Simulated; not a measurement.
# Structure of B₁₃C₂

B₁₃C₂, trigonal, space group R3̄m (No. 166), a = 5.646 Å and c = 12.089 Å. This is the relaxed structure, by r²SCAN.

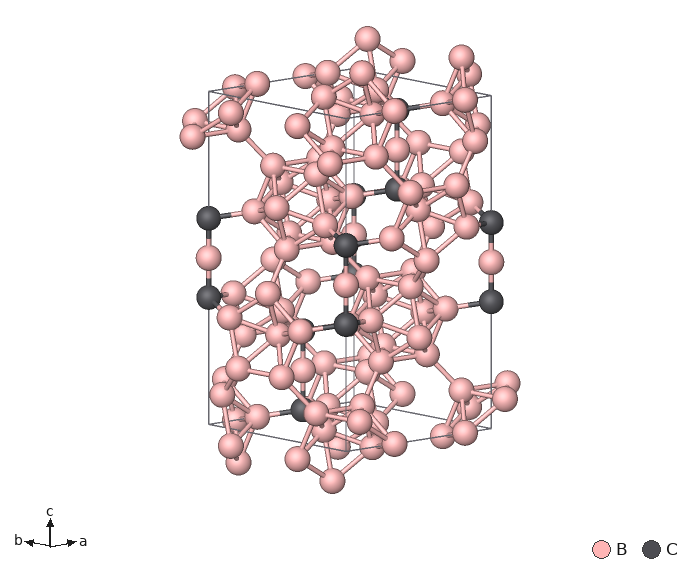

The frame is the conventional cell. Atoms beyond the cell are drawn where they complete the neighbours of those inside.

Of the 39 B atoms in the cell, 3 have two C neighbours, 1.44 Å away, in a straight line. 18 have five B and one C neighbours, one at 1.60 Å and five at 1.78–1.81 Å. The other 18 have six B neighbours, 1.76–1.81 Å away. Each C is bound to four B. The bonds link all atoms into one three-dimensional net.

With 3 formula units in a cell of 333.7 Å³ the density is 2.46 g/cm³.

Run time: 27 s on 4 threads of Intel Xeon Platinum 8375C at 2.90GHz (Ice Lake), shared host (cell relaxation, r2SCAN, B13C2, 15 atoms, k-mesh 9×9×9, cutoff 500 eV).
